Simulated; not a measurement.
# C_i (4-fold void) (−2) in a 108-atom cell of SiC (P6_3mc)

One charge state (−2) of a self-interstitial in SiC (P6_3mc), run in a cell of 108 host atoms with 1 C put in.

Calculated with an electronic-structure code; plane-wave PAW DFT, r2SCAN; relaxation and single points of a defect supercell at fixed charge in a uniform background.

**1. Starting point**

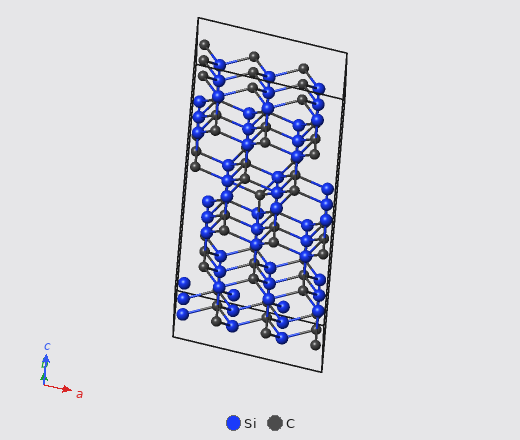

The cell as given, slightly off an axis (silicon blue, carbon dark grey). Bonds to atoms that aren't drawn are left out.

The cell holds 109 atoms: 54 Si and 55 C. Cell: a = 9.236 Å, b = 9.236 Å, c = 15.108 Å, α = 90.0°, β = 90.0°, γ = 120.0°. It derives from SiC (space group P6_3mc). Nearest the centre at fractional (0.667, 0.667, 0.125): C109 at 0.00 Å, Si100 at 1.89 Å, Si88 at 1.89 Å, Si52 at 1.89 Å, Si102 at 1.89 Å, C108 at 2.18 Å, C96 at 2.18 Å, C60 at 2.18 Å. The cell carries charge −2.

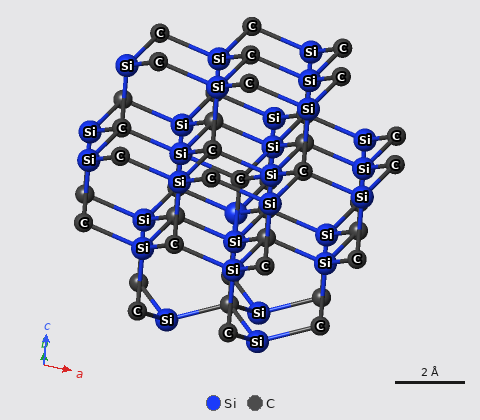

The atoms within 5 Å of the centre.

Screening for the image-charge correction: ε∞ = (7.09, 7.09, 7.35), ε0 = (10.43, 10.43, 10.95), computed on the host (DFPT, PBEsol, on the r2SCAN cell), and a cell off the functional's own equilibrium shifts the ionic part.

The cell's shortest repeat is 9.2 Å.

**2. Geometry, r2SCAN**

Random displacements of about 0.05 Å break the site symmetry at the start, so that the relaxation can reach a distorted minimum if there is one. Forces are taken at one point at (¼, ¼, ¼). The cell holds 2 electrons more than the neutral one, with a uniform background that keeps it neutral on the whole.

qm2.relax/input.yaml reads:

```yaml
crystal:
  lattice:
    - [9.23599493, 0.0, 0.0]
    - [-4.61799746, 7.99860624, 0.0]
    - [0.0, 0.0, 15.1078644]
  atoms:
    - { symbol: Si, position: [0.11111111, 0.22222222, 0.8329854] }
    - { symbol: Si, position: [0.22222222, 0.11111111, 0.3329854] }
[... 1 atom line left out ...]
    - { symbol: Si, position: [0.11111111, 0.22222222, 0.16650102] }
[... 1 atom line left out ...]
    - { symbol: Si, position: [0.0, 0.0, 0.99972248] }
[... 3 atom lines left out ...]
    - { symbol: C, position: [0.22222222, 0.11111111, 0.20799668] }
[... 1 atom line left out ...]
    - { symbol: C, position: [0.11111111, 0.22222222, 0.04152848] }
[... 1 atom line left out ...]
    - { symbol: Si, position: [0.22222222, 0.44444444, 0.3329854] }
[... 1 atom line left out ...]
    - { symbol: Si, position: [0.11111111, 0.55555556, 0.16650102] }
[... 5 atom lines left out ...]
    - { symbol: C, position: [0.22222222, 0.44444444, 0.20799668] }
[... 1 atom line left out ...]
    - { symbol: C, position: [0.11111111, 0.55555556, 0.04152848] }
[... 3 atom lines left out ...]
    - { symbol: Si, position: [0.11111111, 0.88888889, 0.16650102] }
[... 1 atom line left out ...]
    - { symbol: Si, position: [0.0, 0.66666667, 0.99972248] }
[... 3 atom lines left out ...]
    - { symbol: C, position: [0.22222222, 0.77777778, 0.20799668] }
[... 1 atom line left out ...]
    - { symbol: C, position: [0.11111111, 0.88888889, 0.04152848] }
[... 3 atom lines left out ...]
    - { symbol: Si, position: [0.44444444, 0.22222222, 0.16650102] }
[... 7 atom lines left out ...]
    - { symbol: C, position: [0.44444444, 0.22222222, 0.04152848] }
    - { symbol: Si, position: [0.44444444, 0.55555556, 0.8329854] }
    - { symbol: Si, position: [0.55555556, 0.44444444, 0.3329854] }
[... 1 atom line left out ...]
    - { symbol: Si, position: [0.44444444, 0.55555556, 0.16650102] }
[... 1 atom line left out ...]
    - { symbol: Si, position: [0.33333333, 0.33333333, 0.99972248] }
[... 3 atom lines left out ...]
    - { symbol: C, position: [0.55555556, 0.44444444, 0.20799668] }
[... 1 atom line left out ...]
    - { symbol: C, position: [0.44444444, 0.55555556, 0.04152848] }
[... 1 atom line left out ...]
    - { symbol: Si, position: [0.55555556, 0.77777778, 0.3329854] }
[... 1 atom line left out ...]
    - { symbol: Si, position: [0.44444444, 0.88888889, 0.16650102] }
[... 1 atom line left out ...]
    - { symbol: Si, position: [0.33333333, 0.66666667, 0.99972248] }
[... 3 atom lines left out ...]
    - { symbol: C, position: [0.55555556, 0.77777778, 0.20799668] }
[... 1 atom line left out ...]
    - { symbol: C, position: [0.44444444, 0.88888889, 0.04152848] }
[... 1 atom line left out ...]
    - { symbol: Si, position: [0.88888889, 0.11111111, 0.3329854] }
[... 1 atom line left out ...]
    - { symbol: Si, position: [0.77777778, 0.22222222, 0.16650102] }
[... 1 atom line left out ...]
    - { symbol: Si, position: [0.66666667, 0.0, 0.99972248] }
[... 3 atom lines left out ...]
    - { symbol: C, position: [0.88888889, 0.11111111, 0.20799668] }
[... 1 atom line left out ...]
    - { symbol: C, position: [0.77777778, 0.22222222, 0.04152848] }
    - { symbol: Si, position: [0.77777778, 0.55555556, 0.8329854] }
    - { symbol: Si, position: [0.88888889, 0.44444444, 0.3329854] }
[... 1 atom line left out ...]
    - { symbol: Si, position: [0.77777778, 0.55555556, 0.16650102] }
[... 1 atom line left out ...]
    - { symbol: Si, position: [0.66666667, 0.33333333, 0.99972248] }
[... 3 atom lines left out ...]
    - { symbol: C, position: [0.88888889, 0.44444444, 0.20799668] }
[... 1 atom line left out ...]
    - { symbol: C, position: [0.77777778, 0.55555556, 0.04152848] }
    - { symbol: Si, position: [0.77777778, 0.88888889, 0.8329854] }
    - { symbol: Si, position: [0.88888889, 0.77777778, 0.3329854] }
[... 1 atom line left out ...]
    - { symbol: Si, position: [0.77777778, 0.88888889, 0.16650102] }
[... 1 atom line left out ...]
    - { symbol: Si, position: [0.66666667, 0.66666667, 0.99972248] }
    - { symbol: C, position: [0.66666667, 0.66666667, 0.87436694] }
    - { symbol: C, position: [0.66666667, 0.66666667, 0.37436694] }
[... 1 atom line left out ...]
    - { symbol: C, position: [0.88888889, 0.77777778, 0.20799668] }
[... 1 atom line left out ...]
    - { symbol: C, position: [0.77777778, 0.88888889, 0.04152848] }
    - { symbol: C, position: [0.666667, 0.666667, 0.124613] }
  host:
    repeats: [3, 3, 1]
    atoms:
      - { symbol: Si, position: [0.33333333, 0.66666667, 0.8329854] }
      - { symbol: Si, position: [0.66666667, 0.33333333, 0.3329854] }
      # ... 10 more atoms of the perfect host
total_charge: -2
basis:
  ecutwfc: 500
  xc_grid: 2
hamiltonian:
  xc: r2scan
  pseudopotentials: { kind: paw, paw: { folder: soft_1 } }
kpoints:
  mp_grid: { grid: [1, 1, 1], shift: [0.25, 0.25, 0.25] }
scf:
  occupations: { method: fixed }
  max_iter: 100
output:
  forces: true
  charged_corrections:
    epsilon: [7.09, 7.09, 7.35]
    static_epsilon: [10.43, 10.43, 10.95]
    defect_position: [0.666667, 0.666667, 0.124613]
relax:
  f_tol: 0.02
  max_steps: 80
  random_displacement: { amplitude: 0.05, seed: 18 }
checkpoint:
  write: "../qm2.relax.run"
  compress: false
  write_wavefunctions: true
  write_every: 100000
```

Run with:

```sh
$ dft run input.yaml --threads 4 --pin off --max-ram 15073MiB --backend cpu --events-out ev --progress --plain --runs-dir out
```

Numbers of over 12 decimals in the logs are rounded to 6 here.

What it wrote:

```text
[... repeated set-up lines and file paths are left out, and long positions are rounded to six places ...]
Engine: dft, aarch64-unknown-linux-gnu
Pseudopotentials: kind: paw
Pseudopotential: Si, paw, valence charge 4, recommended cutoff 500 eV (meta_gga), soft_1/Si.paw
Pseudopotential: C, paw, valence charge 4, recommended cutoff 500 eV (meta_gga), soft_1/C.paw
Functional definition: r2SCAN
  parameter k0 = 0.174
  parameter k1 = 0.065
  parameter a1 = 4.9479
  exchange = r2scan_x(k0 = k0, k1 = k1, a1 = a1)
  correlation = r2scan_c
Crystal: 109 atoms, lattice volume = 1116.095 Å³
Basis set: ecut = 500 eV, 28399 PW (Γ), exchange–correlation on 144×144×240 points (8 copies of the dense FFT grid, shifted against one another)
Bands: 328, of which v1, the nominal top of the filled ones, is band 219 counted from 1 (218 counted from 0)
Symmetry: 1 space group operations
k-points: 1
Non-local potential: Si, projectors of the file, l = 0: 2, l = 1: 2, l = 2: 1
Non-local potential: C, projectors of the file, l = 0: 2, l = 1: 2, l = 2: 1
PAW form: soft (Blöchl's): semilocal exchange-correlation on the pseudo side does not see the compensation charge
PAW frozen core: Si, regenerated for the run's functional (the file was generated under x = pbe(κ = 0.804, μ = 0.219515), c = pbe(β = 0.066725))
PAW frozen core: C, regenerated for the run's functional (the file was generated under x = pbe(κ = 0.804, μ = 0.219515), c = pbe(β = 0.066725))
PAW one-centre angular grid: Si, 302 points (default); XC on 160 Gauss nodes
PAW one-centre angular grid: C, 302 points (default); XC on 219 of its mesh's 2255 points in the sphere
Initial density: superposition of atomic densities (chi_scale 0.1, normalization cell, long waves kept (reshape's long-wave potential 0.15 eV rms))
Initial wavefunctions: pseudopotential atomic-orbital guess
Functional: x = r2scan, c = r2scan; τ floored in thin density (d = 2e-4 eV/Å³)
SCF iter   1: F=—  HF=-48405.190206 eV  |F-HF|=—  |Δ(HF+E_count)|=         —  Δρ=1.31e-1  dr2=2.40e2  dr2_τ=2.78e1  ethr=3.10e-3  ⟨swp⟩=5.0  Hψ=1124  notcnv=0  defer=106
preconditioner: auto → Resta (q_TF=auto, 2.334 Å⁻¹)  ε∞=3.9  [insulator: Δε(μ)=0.122 eV  Ē_g=13.625 eV  n_scr=244 (ndim 8)  ℏωp=23.3 eV  f_vac=0.000  ε∞_Penn≈3.9]
SCF iter   2: F=—  HF=-48349.170749 eV  |F-HF|=—  |Δ(HF+E_count)|=    5.60e1  Δρ=5.18e-2  dr2=6.06e1  dr2_τ=3.59e0  ethr=3.10e-3  ⟨swp⟩=4.0  Hψ=689  notcnv=0  defer=106
SCF iter   3: F=—  HF=-48355.432266 eV  |F-HF|=—  |Δ(HF+E_count)|=    6.26e0  Δρ=3.81e-2  dr2=4.85e1  dr2_τ=1.91e0  ethr=3.10e-3  ⟨swp⟩=5.0  Hψ=571  notcnv=0  defer=106
SCF iter   4: F=—  HF=-48350.649196 eV  |F-HF|=—  |Δ(HF+E_count)|=    4.78e0  Δρ=1.92e-2  dr2=1.14e1  dr2_τ=1.13e-1  ethr=3.10e-3  ⟨swp⟩=4.0  Hψ=564  notcnv=0  defer=107
SCF iter   5: F=—  HF=-48351.063750 eV  |F-HF|=—  |Δ(HF+E_count)|=   4.15e-1  Δρ=1.98e-2  dr2=3.57e1  dr2_τ=2.36e-1  ethr=2.60e-3  ⟨swp⟩=3.0  Hψ=369  notcnv=0  defer=104  recentre
SCF iter   6: F=—  HF=-48350.025907 eV  |F-HF|=—  |Δ(HF+E_count)|=    1.04e0  Δρ=5.72e-3  dr2=2.27e0  dr2_τ=6.85e-3  ethr=2.60e-3  ⟨swp⟩=3.0  Hψ=343  notcnv=0  defer=106
SCF iter   7: F=—  HF=-48349.900869 eV  |F-HF|=—  |Δ(HF+E_count)|=   1.25e-1  Δρ=3.49e-3  dr2=1.02e0  dr2_τ=7.45e-3  ethr=5.19e-4  ⟨swp⟩=2.0  Hψ=337  notcnv=0  defer=107
SCF iter   8: F=—  HF=-48349.813071 eV  |F-HF|=—  |Δ(HF+E_count)|=   8.78e-2  Δρ=8.15e-4  dr2=1.97e-2  dr2_τ=4.57e-4  ethr=2.33e-4  ⟨swp⟩=3.0  Hψ=232  notcnv=0  defer=107
SCF iter   9: F=—  HF=-48349.813266 eV  |F-HF|=—  |Δ(HF+E_count)|=   1.95e-4  Δρ=4.84e-4  dr2=6.32e-3  dr2_τ=2.36e-4  ethr=4.49e-6  ⟨swp⟩=3.0  Hψ=505  notcnv=0  defer=107
SCF iter  10: F=—  HF=-48349.812861 eV  |F-HF|=—  |Δ(HF+E_count)|=   4.04e-4  Δρ=3.05e-4  dr2=7.80e-3  dr2_τ=8.60e-5  ethr=1.44e-6  ⟨swp⟩=2.0  Hψ=392  notcnv=0  defer=107
SCF iter  11: F=—  HF=-48349.812553 eV  |F-HF|=—  |Δ(HF+E_count)|=   3.08e-4  Δρ=1.83e-4  dr2=3.05e-3  dr2_τ=9.30e-6  ethr=1.44e-6  ⟨swp⟩=1.0  Hψ=225  notcnv=0  defer=107
SCF iter  12: F=—  HF=-48349.812386 eV  |F-HF|=—  |Δ(HF+E_count)|=   1.67e-4  Δρ=3.58e-5  dr2=8.42e-5  dr2_τ=5.85e-7  ethr=6.97e-7  ⟨swp⟩=2.0  Hψ=227  notcnv=0  defer=107
SCF iter  13: F=-48349.812383 eV  HF=-48349.812385 eV  |F-HF|=1.88e-6  |Δ(HF+E_count)|=   8.05e-7  Δρ=9.13e-6  dr2=2.30e-6  dr2_τ=7.73e-8  ethr=2.28e-9  ⟨swp⟩=3.0  Hψ=1106  notcnv=0
SCF 1 converged in 13 iterations: F = -48349.812383 eV  dr2 = 2.30e-6
  greatest PAW one-centre occupation: 0.767 electrons in one spin orbital (limit 2), on the C atom at site 108 (counted from 0), in its partial waves of l = 0
relax step   1: F+E_penalty+E_count = -48349.81238344 eV  Δ(F+E_penalty+E_count) = +0.000e0 eV  max|allowed force component| = 2.978e0 eV/Å  Δτ_max = 0.0000 Å  (13 SCF iters, dr2 threshold 1.00e-5 eV, accepted)
[... the SCF cycles and remarks between the steps are left out from here to the last step ...]
relax step   2: F+E_penalty+E_count = -48353.20011651 eV  Δ(F+E_penalty+E_count) = -3.388e0 eV  max|allowed force component| = 1.790e0 eV/Å  Δτ_max = 0.0926 Å  (7 SCF iters, dr2 threshold 1.00e-4 eV, accepted)
relax step   3: F+E_penalty+E_count = -48354.48681254 eV  Δ(F+E_penalty+E_count) = -1.287e0 eV  max|allowed force component| = 1.839e0 eV/Å  Δτ_max = 0.2000 Å  (7 SCF iters, dr2 threshold 1.00e-4 eV, accepted)
relax step   4: F+E_penalty+E_count = -48355.01768202 eV  Δ(F+E_penalty+E_count) = -5.309e-1 eV  max|allowed force component| = 1.440e0 eV/Å  Δτ_max = 0.0681 Å  (5 SCF iters, dr2 threshold 1.00e-4 eV, accepted)
relax step   5: F+E_penalty+E_count = -48355.20212864 eV  Δ(F+E_penalty+E_count) = -1.844e-1 eV  max|allowed force component| = 1.594e0 eV/Å  Δτ_max = 0.1177 Å  (6 SCF iters, dr2 threshold 1.00e-4 eV, accepted)
relax step   6: F+E_penalty+E_count = -48355.58821129 eV  Δ(F+E_penalty+E_count) = -3.861e-1 eV  max|allowed force component| = 1.413e0 eV/Å  Δτ_max = 0.0577 Å  (5 SCF iters, dr2 threshold 1.00e-4 eV, accepted)
relax step   7: F+E_penalty+E_count = -48355.96961218 eV  Δ(F+E_penalty+E_count) = -3.814e-1 eV  max|allowed force component| = 1.282e0 eV/Å  Δτ_max = 0.1305 Å  (5 SCF iters, dr2 threshold 1.00e-4 eV, accepted)
relax step   8: F+E_penalty+E_count = -48356.04716018 eV  Δ(F+E_penalty+E_count) = -7.755e-2 eV  max|allowed force component| = 1.631e0 eV/Å  Δτ_max = 0.1957 Å  (6 SCF iters, dr2 threshold 1.00e-4 eV, accepted)
relax step   9: F+E_penalty+E_count = -48356.17714792 eV  Δ(F+E_penalty+E_count) = -1.300e-1 eV  max|allowed force component| = 3.631e-1 eV/Å  Δτ_max = 0.1065 Å  (5 SCF iters, dr2 threshold 1.00e-4 eV, accepted)
relax step  10: F+E_penalty+E_count = -48356.18878368 eV  Δ(F+E_penalty+E_count) = -1.164e-2 eV  max|allowed force component| = 1.130e-1 eV/Å  Δτ_max = 0.0178 Å  (5 SCF iters, dr2 threshold 8.24e-6 eV, accepted)
relax step  11: F+E_penalty+E_count = -48356.19281912 eV  Δ(F+E_penalty+E_count) = -4.035e-3 eV  max|allowed force component| = 1.782e-2 eV/Å  Δτ_max = 0.0061 Å  (5 SCF iters, dr2 threshold 7.99e-7 eV, accepted)
iter 1 solved again at ethr=7.95e-11 eV; its pass at ethr=3.10e-3 eV (dr2=3.48e-7 eV) is discarded
SCF iter   1: F=—  HF=-48356.192819 eV  |F-HF|=—  |Δ(HF+E_count)|=         —  Δρ=4.78e-6  dr2=3.48e-7  dr2_τ=2.91e-8  ethr=7.95e-11  ⟨swp⟩=1.0  Hψ=739  notcnv=0  defer=105
SCF iter   2: F=-48356.192819 eV  HF=-48356.192819 eV  |F-HF|=3.53e-8  |Δ(HF+E_count)|=   1.25e-8  Δρ=2.54e-6  dr2=5.54e-8  dr2_τ=3.69e-9  ethr=2.28e-11  ⟨swp⟩=3.0  Hψ=1001  notcnv=0
SCF 12 converged in 2 iterations: F = -48356.192819 eV  dr2 = 5.54e-8
relax step  12: F+E_penalty+E_count = -48356.19281929 eV  Δ(F+E_penalty+E_count) = -1.670e-7 eV  max|allowed force component| = 1.786e-2 eV/Å  Δτ_max = 0.0000 Å  (2 SCF iters, accepted)
NSCF: frozen V_eff on 1 k-points
the band table was solved once a step of the walk had ended and its energy, with any forces and stress, was formed, with the checks that follow a solve (1727 applications of the Hamiltonian). They found nothing against the state; [...]
iter 1 solved again at ethr=1.27e-11 eV; its pass at ethr=3.10e-3 eV (dr2=5.55e-8 eV) is discarded
SCF iter   1: F=—  HF=-48356.192819 eV  |F-HF|=—  |Δ(HF+E_count)|=         —  Δρ=2.54e-6  dr2=5.54e-8  dr2_τ=3.69e-9  ethr=1.27e-11  ⟨swp⟩=1.0  Hψ=913  notcnv=0
SCF iter   2: F=-48356.192819 eV  HF=-48356.192819 eV  |F-HF|=1.53e-8  |Δ(HF+E_count)|=   2.55e-8  Δρ=1.62e-6  dr2=2.28e-8  dr2_τ=4.29e-10  ethr=1.27e-11  ⟨swp⟩=3.0  Hψ=716  notcnv=0
SCF 13 converged in 2 iterations: F = -48356.192819 eV  dr2 = 2.28e-8
NSCF: frozen V_eff on 1 k-points
the band table was solved once a step of the walk had ended and its energy, with any forces and stress, was formed, with the checks that follow a solve (1056 applications of the Hamiltonian). They found nothing against the state; [...]
SCF converged after 2 iterations
Free energy (F): -48356.192819 eV
Harris-Foulkes:  -48356.192819 eV  (|F-HF|=1.53e-8)
Internal energy: -48356.192819 eV  (E = F + TS)
E sigma→0 (E₀):  -48356.192819 eV
Fermi energy:    11.545481 eV
--- Per-component energies (eV) ---
  E_band       = 1425.176586
  E_kinetic    = 7358.896787
  E_local      = -5291.403170  (includes V_loc(G=0)·N_el)
  E_nonlocal   = 2411.744052
  E_hartree    = 1813.610650
  E_xc         = -5553.327045
  E_vxc        = -6467.801622  (∫ρ·V_xc dr)
  E_paw        = -33578.679728  (= ΣΔE_a)
  E_vpaw       = -515.416763  (= ΣTr[D̂ρ^β])
  E_aug_tail   = 0.000804  (compensation charges beyond the density's cutoff)
  E_vtau       = 301.935340  (kinetic-family band-sum trace: ∫τ·v_τ [+ j·A + Jᵃ·Aᵃ] dr)
  E_ewald      = -15511.545219
  E_core_change = -5.489951  (= ΣΔE_core)
  E_smearing   = -0.000000  (= −TS)
  E_closure    = 0.000000  (closes the sum)
  E_deformation_potential = -36.381886  (in the stress; not in F)
  Σ components = -48356.192819   (vs F -48356.192819, Δ=0.00e0)
--- Forces (eV/Å), atoms counted from 1 ---
  atom   1  Si    -0.00089985     0.00102078    -0.00389350
  atom   2  Si    -0.01679346    -0.00075018     0.00540633
  [... 49 atoms left out ...]
  atom  52  Si    -0.01232525    -0.00139317    -0.00011770
  [... 7 atoms left out ...]
  atom  60  C      0.00666756     0.00636849     0.00076100
  [... 9 atoms left out ...]
  atom  70  C     -0.01545372    -0.00350358     0.00051006
  [... 17 atoms left out ...]
  atom  88  Si    -0.00042809     0.00322586     0.00176188
  [... 7 atoms left out ...]
  atom  96  C     -0.01310271     0.00786772     0.00905435
  [... 3 atoms left out ...]
  atom 100  Si     0.00368488     0.01597391    -0.01465499
  [... 1 atom left out ...]
  atom 102  Si    -0.00445028     0.00575966    -0.00320180
  [... 3 atoms left out ...]
  atom 106  C      0.00501686    -0.00126042    -0.00414782
  [... 1 atom left out ...]
  atom 108  C     -0.00287609    -0.01789361     0.01711105
  atom 109  C      0.01572197     0.00406451    -0.01060097
  max |Σ_I F_I| component: 3.75e-2 eV/Å
--- Charged-cell corrections in eV (Makov–Payne, q = -2.000 e, ε = [10.430, 10.430, 10.950]) ---
  F (periodic)     = -48356.192819  (uncorrected; the corrections below are reported, never added to it)
  E_corr1          = +0.666091  (monopole, q²α_M/2ε̄L, of the cell on which ε is isotropic)
  F Makov-Payne    = -48355.526728  (F + E_corr1; no measured alignment; for a localised charge, not one spread in a band: unchecked)
  no potential alignment in this run, which stands beside a crystal: run the host's input off dft write-host-input, and read the two finished runs by dft place-levels (neither reads a slab, a wire or a sheet, whose cell leaves a vacuum)
--- Band table (eV) ---
  k-point 0: bands = ["-6.6445", "-6.3935", "-6.0630", "-5.9823", [... 320 left out ...] "18.1711", "18.2014", "18.2170", "18.2607"]
--- Relaxed structure (12 steps of the walk, 12 accepted, 0 SCFs on fresh bases) ---
  F+E_penalty+E_count = -48356.19281929 eV   max|allowed force component| = 1.786e-2 eV/Å
  atoms:
    - { symbol: Si, position: [0.110636, 0.221573, 0.831157] }
    - { symbol: Si, position: [0.221350, 0.110846, 0.332213] }
    [... 49 atoms left out ...]
    - { symbol: Si, position: [0.433686, 0.531067, 0.161153] }
    [... 7 atoms left out ...]
    - { symbol: C, position: [0.419691, 0.539875, 0.033437] }
    [... 9 atoms left out ...]
    - { symbol: C, position: [0.556947, 0.775649, 0.208405] }
    [... 17 atoms left out ...]
    - { symbol: Si, position: [0.760551, 0.571495, 0.170033] }
    [... 7 atoms left out ...]
    - { symbol: C, position: [0.772876, 0.559360, 0.043410] }
    [... 3 atoms left out ...]
    - { symbol: Si, position: [0.800930, 0.898454, 0.161252] }
    [... 1 atom left out ...]
    - { symbol: Si, position: [0.656427, 0.675787, 1.016396] }
    [... 3 atoms left out ...]
    - { symbol: C, position: [0.913563, 0.791071, 0.214552] }
    [... 1 atom left out ...]
    - { symbol: C, position: [0.792444, 0.912530, 0.033412] }
    - { symbol: C, position: [0.637932, 0.694132, 0.146415] }
```

It took 5.2 min on 4 threads of Arm Neoverse V2, shared host; peak memory 3 GiB; 20 min of CPU time.

[end of part 1 of 2]

[Logs are printed without paths, hosts, clocks, repeated set-up lines and the standing remarks that a program may print on its own settings, such as how far it seeks lower states.]

[Hosts, paths, dates, database ids (printed as entryN), source tags and the programs' standing remarks are cut or masked in the printed files.]

[A defect's name tells the site on which it was built; relaxed atoms can leave that site.]

[For some hosts the program warned that the k-mesh of the response run may be too coarse for force constants and the static dielectric constant; such warnings are not shown here.]
